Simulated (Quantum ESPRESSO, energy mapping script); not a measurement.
# Spin model of CrPdO2 from collinear orders

How strongly do the moments of CrPdO2 couple under PBE+U (3.5 eV), QE, GBRV? The plan is to run several orders and fit a Heisenberg model.

Main program and level: Quantum ESPRESSO 7.5; PBE with U = 3.5 eV on Cr d, ortho-atomic projectors; plane waves, U on orthogonalised atomic orbitals unless named otherwise, collinear spin, no spin–orbit coupling.

**1. Starting point**

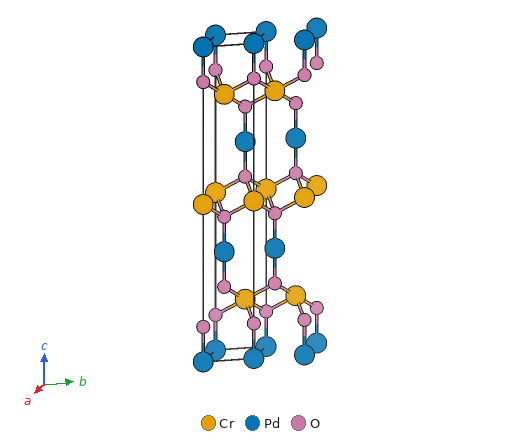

The starting structure, seen slightly off an axis (chromium orange, palladium blue, oxygen pink). 1×2×1 cells are drawn. This picture shows the conventional cell, with its axes. Some periodic images of atoms are drawn too.

Coordinates:

```cif
data_structure
_symmetry_space_group_name_H-M 'R-3m:H'
_symmetry_Int_Tables_number 166
_cell_length_a 2.9441
_cell_length_b 2.9441
_cell_length_c 18.0582
_cell_angle_alpha 90.000
_cell_angle_beta 90.000
_cell_angle_gamma 120.000
_cell_volume 135.55
loop_
_atom_site_label
_atom_site_type_symbol
_atom_site_symmetry_multiplicity
_atom_site_Wyckoff_symbol
_atom_site_fract_x
_atom_site_fract_y
_atom_site_fract_z
_atom_site_occupancy
Cr1 Cr 3 b 0.66667 0.33333 0.83333 1
Pd1 Pd 3 a 0.00000 0.00000 0.00000 1
O1 O 6 c 0.00000 0.00000 0.88867 1
```

The cell comes from a database of computed structures, and need not be the one that the compound takes in experiment.

A Hubbard U penalises fractional filling of the shell. It raises the cost of virtual hops to the neighbours, so couplings that rest on such hops usually weaken. These runs use Quantum ESPRESSO.

**2. Order 1: parallel, cell A of 8 atoms**

The parallel order is the zero of energy for this cell and mesh.

The potential files are GBRV's for PBE; pw.x takes the functional from them.

pw.in

```
&control
  calculation = 'scf'
  prefix = 'pw'
  outdir = './tmp/'
  pseudo_dir = './pseudo/'
  verbosity = 'low'
/
&system
  ibrav = 0
  nat = 8
  ntyp = 3
  ecutwfc = 45
  ecutrho = 360
  nbnd = 64
  occupations = 'smearing'
  smearing = 'fd'
  degauss = 0.00367493
  nspin = 2
  starting_magnetization(1) = 0.2143
/
&electrons
  conv_thr = 2.0e-08
  electron_maxstep = 120
  mixing_beta = 0.3
  mixing_mode = 'plain'
/
ATOMIC_SPECIES
  Cr 51.9961 Cr.upf
  Pd 106.4200 Pd.upf
  O 15.9990 O.upf
CELL_PARAMETERS angstrom
  -1.47205629 2.54967629 0.00000000
  -4.41616887 -2.54967629 0.00000000
  1.47205629 0.84989209 6.01939764
ATOMIC_POSITIONS crystal
  Cr 0.50000000 0.00000000 0.50000000
  Cr 0.00000000 0.50000000 0.50000000
  Pd 0.50000000 0.50000000 0.00000000
  Pd 0.00000000 0.00000000 0.00000000
  O 0.50000000 0.38867409 0.66602227
  O 0.00000000 0.88867409 0.66602227
  O 0.50000000 0.61132591 0.33397773
  O 0.00000000 0.11132591 0.33397773
K_POINTS automatic
  10 6 5 0 0 0
HUBBARD {ortho-atomic}
U Cr-3d 3.5
```

On the command line:

```
$ OMP_NUM_THREADS=1 mpirun -n 8 pw.x -nk 8 -in pw.in > pw.out
```

Log:

```text
Program PWSCF v.7.5 starts
[...]
unit-cell volume          =     609.8445 (a.u.)^3
     number of atoms/cell      =            8
[...]
number of electrons       =        84.00
     number of Kohn-Sham states=           64
     kinetic-energy cutoff     =      45.0000  Ry
     charge density cutoff     =     360.0000  Ry
     scf convergence threshold =      2.0E-08
[...]
Exchange-correlation= SLA  PW   PBE  PBE
[...]
Hubbard projectors: ortho-atomic
     Hubbard parameters of DFT+U (Dudarev formulation) in eV:
[...]
atomic species   magnetization
[...]
4 Sym. Ops., with inversion, found
[...]
number of k points=    96  Fermi-Dirac smearing, width (Ry)=  0.0037
[...]
Number of occupied Hubbard levels =    6.8000
     Atomic wfc used for Hubbard projectors are orthogonalized
[...]
iteration #  1     ecut=    45.00 Ry     beta= 0.30
[...]
Number of occupied Hubbard levels =   14.9668
[...]
total energy              =    -851.26983548 Ry
     estimated scf accuracy    <      61.90798377 Ry
     total magnetization       =     5.00 Bohr mag/cell
     absolute magnetization    =     5.26 Bohr mag/cell
     iteration #  2     ecut=    45.00 Ry     beta= 0.30
[...]
total energy              =    -872.69722015 Ry
     estimated scf accuracy    <     121.23699552 Ry
     total magnetization       =     0.48 Bohr mag/cell
     absolute magnetization    =     0.58 Bohr mag/cell
     iteration #  3     ecut=    45.00 Ry     beta= 0.30
[...]
total energy              =    -878.05766881 Ry
     estimated scf accuracy    <      27.84208012 Ry
     total magnetization       =     0.07 Bohr mag/cell
     absolute magnetization    =     1.03 Bohr mag/cell
     iteration #  4     ecut=    45.00 Ry     beta= 0.30
[...]
total energy              =    -876.61308266 Ry
     estimated scf accuracy    <      12.29260341 Ry
     total magnetization       =     2.02 Bohr mag/cell
     absolute magnetization    =     2.95 Bohr mag/cell
     iteration #  5     ecut=    45.00 Ry     beta= 0.30
[...]
total energy              =    -877.26220850 Ry
     estimated scf accuracy    <       0.83573734 Ry
     total magnetization       =     4.78 Bohr mag/cell
     absolute magnetization    =     5.80 Bohr mag/cell
     iteration #  6     ecut=    45.00 Ry     beta= 0.30
[...]
total energy              =    -877.44576435 Ry
     estimated scf accuracy    <       0.21730892 Ry
     total magnetization       =     5.84 Bohr mag/cell
     absolute magnetization    =     6.44 Bohr mag/cell
     iteration #  7     ecut=    45.00 Ry     beta= 0.30
[...]
total energy              =    -877.56114553 Ry
     estimated scf accuracy    <       0.21432429 Ry
     total magnetization       =     5.72 Bohr mag/cell
     absolute magnetization    =     6.31 Bohr mag/cell
     iteration #  8     ecut=    45.00 Ry     beta= 0.30
[...]
total energy              =    -877.51136072 Ry
     estimated scf accuracy    <       0.56091420 Ry
     total magnetization       =     5.53 Bohr mag/cell
     absolute magnetization    =     6.07 Bohr mag/cell
     iteration #  9     ecut=    45.00 Ry     beta= 0.30
[...]
total energy              =    -877.53264419 Ry
     estimated scf accuracy    <       0.07932826 Ry
     total magnetization       =     5.90 Bohr mag/cell
     absolute magnetization    =     6.33 Bohr mag/cell
     iteration # 10     ecut=    45.00 Ry     beta= 0.30
[...]
total energy              =    -877.53237090 Ry
     estimated scf accuracy    <       0.01806680 Ry
     total magnetization       =     5.92 Bohr mag/cell
     absolute magnetization    =     6.37 Bohr mag/cell
[...]
total energy              =    -877.53370403 Ry
[...]
iteration # 15     ecut=    45.00 Ry     beta= 0.30
[...]
total energy              =    -877.53372862 Ry
     estimated scf accuracy    <       0.00001742 Ry
     total magnetization       =     5.89 Bohr mag/cell
     absolute magnetization    =     6.34 Bohr mag/cell
     iteration # 16     ecut=    45.00 Ry     beta= 0.30
[...]
total energy              =    -877.53373534 Ry
     estimated scf accuracy    <       0.00000402 Ry
     total magnetization       =     5.89 Bohr mag/cell
     absolute magnetization    =     6.33 Bohr mag/cell
     iteration # 17     ecut=    45.00 Ry     beta= 0.30
[...]
total energy              =    -877.53373719 Ry
     estimated scf accuracy    <       0.00000092 Ry
     total magnetization       =     5.89 Bohr mag/cell
     absolute magnetization    =     6.33 Bohr mag/cell
     iteration # 18     ecut=    45.00 Ry     beta= 0.30
[...]
total energy              =    -877.53373758 Ry
     estimated scf accuracy    <       0.00000012 Ry
     total magnetization       =     5.89 Bohr mag/cell
     absolute magnetization    =     6.32 Bohr mag/cell
     iteration # 19     ecut=    45.00 Ry     beta= 0.30
[...]
Magnetic moment per site  (integrated on atomic sphere of radius R)
     atom   1 (R=0.276)  charge= 10.8858  magn=  2.4722
     atom   2 (R=0.276)  charge= 10.8858  magn=  2.4722
     atom   3 (R=0.282)  charge= 11.9978  magn= -0.0154
     atom   4 (R=0.282)  charge= 11.9978  magn= -0.0154
     atom   5 (R=0.276)  charge=  5.5014  magn= -0.0286
     atom   6 (R=0.276)  charge=  5.5014  magn= -0.0286
     atom   7 (R=0.276)  charge=  5.5014  magn= -0.0286
     atom   8 (R=0.276)  charge=  5.5014  magn= -0.0286
     End of self-consistent calculation
     =================== HUBBARD OCCUPATIONS ===================
     ------------------------ ATOM    1 ------------------------
     Tr[ns(  1)] (up, down, total) =   3.58599  0.57160  4.15759
     Atomic magnetic moment for atom   1 =   3.01438
     SPIN  1
     eigenvalues:
       0.315  0.315  0.985  0.985  0.986
     eigenvectors (columns):
       0.000 -0.000 -0.000 -0.008  1.000
      -0.693 -0.400 -0.300 -0.520 -0.004
      -0.400  0.693  0.520 -0.300 -0.002
      -0.300  0.520 -0.693  0.400  0.003
      -0.520 -0.300  0.400  0.693  0.006
     occupation matrix ns (before diag.):
       0.986  0.000  0.000  0.000  0.000
       0.000  0.556 -0.000 -0.000 -0.322
       0.000 -0.000  0.556 -0.322 -0.000
       0.000 -0.000 -0.322  0.744  0.000
[...]
SPIN  2
     eigenvalues:
[...]
eigenvectors (columns):
[...]
occupation matrix ns (before diag.):
[...]
------------------------ ATOM    2 ------------------------
     Tr[ns(  2)] (up, down, total) =   3.58600  0.57162  4.15762
     Atomic magnetic moment for atom   2 =   3.01439
     SPIN  1
     eigenvalues:
[...]
eigenvectors (columns):
[...]
occupation matrix ns (before diag.):
[...]
SPIN  2
     eigenvalues:
[...]
eigenvectors (columns):
[...]
occupation matrix ns (before diag.):
       0.045  0.000  0.000 -0.000 -0.000
       0.000  0.147 -0.000 -0.000  0.070
       0.000 -0.000  0.147  0.070 -0.000
      -0.000 -0.000  0.070  0.116 -0.000
      -0.000  0.070 -0.000 -0.000  0.116
     Number of occupied Hubbard levels =    8.3152
     Number of k-points >= 100: set verbosity='high' to print the bands.
     the Fermi energy is    13.2298 ev
!    total energy              =    -877.53373768 Ry
     estimated scf accuracy    <       0.00000001 Ry
     smearing contrib. (-TS)   =      -0.00096421 Ry
     internal energy E=F+TS    =    -877.53277346 Ry
     The total energy is F=E-TS. E is the sum of the following terms:
     one-electron contribution =    -319.10921607 Ry
     hartree contribution      =     212.12881317 Ry
     xc contribution           =    -137.17415591 Ry
     ewald contribution        =    -633.62375290 Ry
     Hubbard energy            =       0.24553825 Ry
     total magnetization       =     5.89 Bohr mag/cell
     absolute magnetization    =     6.32 Bohr mag/cell
     convergence has been achieved in  19 iterations
=------------------------------------------------------------------------------=
   JOB DONE.
=------------------------------------------------------------------------------=
```

The job ended after 2.6 min (8 MPI ranks of Arm Neoverse V2, shared host; peak memory 1.7 GiB).

Spin moment in the sphere by atom:

| atom | spin moment in the sphere (μB) |
| --- | --- |
| Cr1 | 2.47 |
| Cr2 | 2.47 |
| Pd3 | -0.02 |
| Pd4 | -0.02 |
| O5 | -0.03 |
| O6 | -0.03 |
| O7 | -0.03 |
| O8 | -0.03 |

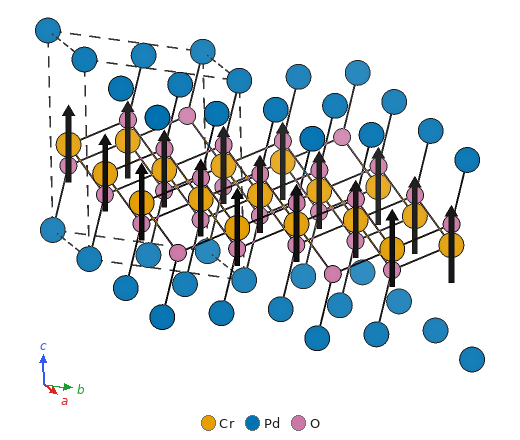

Spin moment in the sphere as arrows, the longest 2.47 μB. Up and down stand for the sign. Arrows give size and sign along the axis of quantisation, drawn up and down the page. Bonds to atoms that aren't drawn are left out. 3×2×1 cells are drawn. Some periodic images of atoms are drawn too.

The run ends ferromagnetic.

**3. Order 2: compensated +−, cell A of 8 atoms**

This order reverses 4 of the 6 neighbours at 2.94 Å and 4 of the 6 neighbours at 6.25 Å, counted for an average magnetic atom.

Edit pw.in of step 2 so:

```diff
@@ -10,6 +10,6 @@
   nat = 8
-  ntyp = 3
+  ntyp = 4
   ecutwfc = 45
   ecutrho = 360
-  nbnd = 64
+  nbnd = 61
   occupations = 'smearing'
@@ -19,2 +19,3 @@
   starting_magnetization(1) = 0.2143
+  starting_magnetization(2) = -0.2143
 /
@@ -27,3 +28,4 @@
 ATOMIC_SPECIES
-  Cr 51.9961 Cr.upf
+  Cr1 51.9961 Cr.upf
+  Cr2 51.9961 Cr.upf
   Pd 106.4200 Pd.upf
@@ -35,4 +37,4 @@
 ATOMIC_POSITIONS crystal
-  Cr 0.50000000 0.00000000 0.50000000
-  Cr 0.00000000 0.50000000 0.50000000
+  Cr1 0.50000000 0.00000000 0.50000000
+  Cr2 0.00000000 0.50000000 0.50000000
   Pd 0.50000000 0.50000000 0.00000000
@@ -46,2 +48,3 @@
 HUBBARD {ortho-atomic}
-U Cr-3d 3.5
+U Cr1-3d 3.5
+U Cr2-3d 3.5
```

Log:

```text
[banner, memory and clock lines left out]
Program PWSCF v.7.5 starts
[...]
unit-cell volume          =     609.8445 (a.u.)^3
     number of atoms/cell      =            8
[...]
number of electrons       =        84.00
     number of Kohn-Sham states=           61
     kinetic-energy cutoff     =      45.0000  Ry
     charge density cutoff     =     360.0000  Ry
     scf convergence threshold =      2.0E-08
[...]
Exchange-correlation= SLA  PW   PBE  PBE
[...]
Hubbard projectors: ortho-atomic
     Hubbard parameters of DFT+U (Dudarev formulation) in eV:
[...]
atomic species   magnetization
[...]
4 Sym. Ops., with inversion, found
[...]
number of k points=    96  Fermi-Dirac smearing, width (Ry)=  0.0037
[...]
Number of occupied Hubbard levels =    6.8000
     Atomic wfc used for Hubbard projectors are orthogonalized
[...]
iteration #  1     ecut=    45.00 Ry     beta= 0.30
[...]
Number of occupied Hubbard levels =   15.2704
[...]
total energy              =    -849.86357760 Ry
     estimated scf accuracy    <      64.88120710 Ry
     total magnetization       =     0.00 Bohr mag/cell
     absolute magnetization    =     4.87 Bohr mag/cell
     iteration #  2     ecut=    45.00 Ry     beta= 0.30
[...]
total energy              =    -872.46276327 Ry
     estimated scf accuracy    <     128.26996762 Ry
     total magnetization       =    -0.00 Bohr mag/cell
     absolute magnetization    =     0.44 Bohr mag/cell
     iteration #  3     ecut=    45.00 Ry     beta= 0.30
[...]
total energy              =    -878.32956861 Ry
     estimated scf accuracy    <      29.36750168 Ry
     total magnetization       =     0.00 Bohr mag/cell
     absolute magnetization    =     0.68 Bohr mag/cell
[...]
total energy              =    -877.53487185 Ry
[...]
iteration # 18     ecut=    45.00 Ry     beta= 0.30
[...]
total energy              =    -877.53487200 Ry
     estimated scf accuracy    <       0.00000006 Ry
     total magnetization       =     0.00 Bohr mag/cell
     absolute magnetization    =     6.29 Bohr mag/cell
     iteration # 19     ecut=    45.00 Ry     beta= 0.30
[...]
Magnetic moment per site  (integrated on atomic sphere of radius R)
     atom   1 (R=0.276)  charge= 10.8816  magn=  2.4436
     atom   2 (R=0.276)  charge= 10.8815  magn= -2.4436
     atom   3 (R=0.282)  charge= 11.9981  magn= -0.0073
[...]
atom   7 (R=0.276)  charge=  5.5017  magn=  0.0070
     atom   8 (R=0.276)  charge=  5.5017  magn= -0.0070
     End of self-consistent calculation
     =================== HUBBARD OCCUPATIONS ===================
     ------------------------ ATOM    1 ------------------------
     Tr[ns(  1)] (up, down, total) =   3.57027  0.58596  4.15622
     Atomic magnetic moment for atom   1 =   2.98431
     SPIN  1
     eigenvalues:
       0.304  0.315  0.983  0.983  0.985
     eigenvectors (columns):
      -0.000 -0.009  0.000  0.989  0.148
      -0.395  0.690 -0.306  0.084 -0.517
[...]
occupation matrix ns (before diag.):
[...]
SPIN  2
     eigenvalues:
[...]
eigenvectors (columns):
[...]
occupation matrix ns (before diag.):
[...]
------------------------ ATOM    2 ------------------------
     Tr[ns(  2)] (up, down, total) =   0.58595  3.57025  4.15620
     Atomic magnetic moment for atom   2 =  -2.98430
     SPIN  1
     eigenvalues:
[...]
eigenvectors (columns):
[...]
occupation matrix ns (before diag.):
[...]
SPIN  2
     eigenvalues:
[...]
eigenvectors (columns):
[...]
occupation matrix ns (before diag.):
[...]
0.002  0.003 -0.327  0.731  0.005
       0.003 -0.324  0.003  0.005  0.737
     Number of occupied Hubbard levels =    8.3124
     Number of k-points >= 100: set verbosity='high' to print the bands.
     the Fermi energy is    13.2426 ev
!    total energy              =    -877.53487209 Ry
     estimated scf accuracy    <          8.4E-09 Ry
     smearing contrib. (-TS)   =      -0.00093834 Ry
     internal energy E=F+TS    =    -877.53393374 Ry
     The total energy is F=E-TS. E is the sum of the following terms:
     one-electron contribution =    -319.04549017 Ry
     hartree contribution      =     212.04760268 Ry
     xc contribution           =    -137.16033826 Ry
     ewald contribution        =    -633.62375290 Ry
     Hubbard energy            =       0.24804492 Ry
     total magnetization       =     0.00 Bohr mag/cell
     absolute magnetization    =     6.29 Bohr mag/cell
     convergence has been achieved in  19 iterations
```

Wall time 2.4 min (8 MPI ranks); peak memory 1.7 GiB.

Spin moment in the sphere by atom:

| atom | spin moment in the sphere (μB) |
| --- | --- |
| Cr1 | 2.44 |
| Cr2 | -2.44 |
| Pd3 | -0.01 |
| Pd4 | 0.01 |
| O5 | 0.01 |
| O6 | -0.01 |
| O7 | 0.01 |
| O8 | -0.01 |

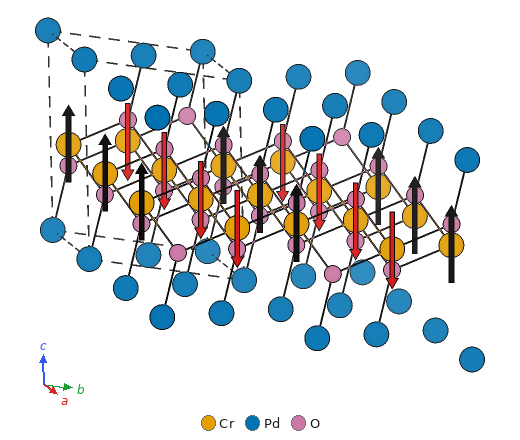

Spin moment in the sphere as arrows, the longest 2.44 μB. Up and down stand for the sign. Arrows give size and sign along the axis of quantisation, drawn up and down the page. The two directions have two colours. Bonds to atoms that aren't drawn are left out. 3×2×1 cells are drawn. Some periodic images of atoms are drawn too.

The run ends antiferromagnetic, 7.81 meV a magnetic atom below the parallel order of its cell (energies taken at zero occupation width, not the printed F).

**4. Order 3: parallel, cell B of 8 atoms**

A new cell needs its own zero of energy.

This run holds the same structure in another cell (α 105.8 → 97.8°, β 90.0 → 103.6°).

pw.in

```
&control
  calculation = 'scf'
  prefix = 'pw'
  outdir = './tmp/'
  pseudo_dir = './pseudo/'
  verbosity = 'low'
/
&system
  ibrav = 0
  nat = 8
  ntyp = 3
  ecutwfc = 45
  ecutrho = 360
  nbnd = 64
  occupations = 'smearing'
  smearing = 'fd'
  degauss = 0.00367493
  nspin = 2
  starting_magnetization(1) = 0.2143
/
&electrons
  conv_thr = 2.0e-08
  electron_maxstep = 120
  mixing_beta = 0.3
  mixing_mode = 'plain'
/
ATOMIC_SPECIES
  Cr 51.9961 Cr.upf
  Pd 106.4200 Pd.upf
  O 15.9990 O.upf
CELL_PARAMETERS angstrom
  -2.94411258 0.00000000 0.00000000
  0.00000000 5.09935257 0.00000000
  1.47205629 -0.84989209 -6.01939764
ATOMIC_POSITIONS crystal
  Cr 0.25000000 0.75000000 0.50000000
  Cr 0.75000000 0.25000000 0.50000000
  Pd 0.00000000 0.00000000 0.00000000
  Pd 0.50000000 0.50000000 0.00000000
  O 0.66698886 0.55566295 0.33397773
  O 0.16698886 0.05566296 0.33397773
  O 0.83301114 0.94433705 0.66602227
  O 0.33301114 0.44433704 0.66602227
K_POINTS automatic
  10 6 10 0 0 0
HUBBARD {ortho-atomic}
U Cr-3d 3.5
```

Log:

```text
[banner, memory and clock lines left out]
Program PWSCF v.7.5 starts
[...]
unit-cell volume          =     609.8445 (a.u.)^3
     number of atoms/cell      =            8
[...]
number of electrons       =        84.00
     number of Kohn-Sham states=           64
     kinetic-energy cutoff     =      45.0000  Ry
     charge density cutoff     =     360.0000  Ry
[...]
The total energy is F=E-TS. E is the sum of the following terms:
     one-electron contribution =    -319.10914350 Ry
     hartree contribution      =     212.12872711 Ry
     xc contribution           =    -137.17413787 Ry
     ewald contribution        =    -633.62375331 Ry
     Hubbard energy            =       0.24554026 Ry
     total magnetization       =     5.89 Bohr mag/cell
     absolute magnetization    =     6.32 Bohr mag/cell
     convergence has been achieved in  18 iterations
[key lines of the parts left out:]
!    total energy              =    -877.53373634 Ry
the Fermi energy is    13.2294 ev
```

It took 4.3 min on 8 MPI ranks; peak memory 2.2 GiB; 34 min of CPU time.

The run ends ferromagnetic. For each magnetic atom its energy differs from the parallel run of the first cell by 0.03 meV, an error that one common reference would have brought in.

(Continued in part 2 of 2.)

[Logs and program files are shortened in this print: banners, set-up blocks, solver, clock and traceback lines can be left out without a mark of their own.]

[Logs are printed without paths, hosts, clocks, repeated set-up lines and the standing remarks that a program may print on its own settings, such as how far it seeks lower states.]

[Hosts, paths, dates, database ids (printed as entryN), source tags and the programs' standing remarks are cut or masked in the printed files.]

[Where a cell is said to come from a database of computed structures, the database is the Materials Project.]
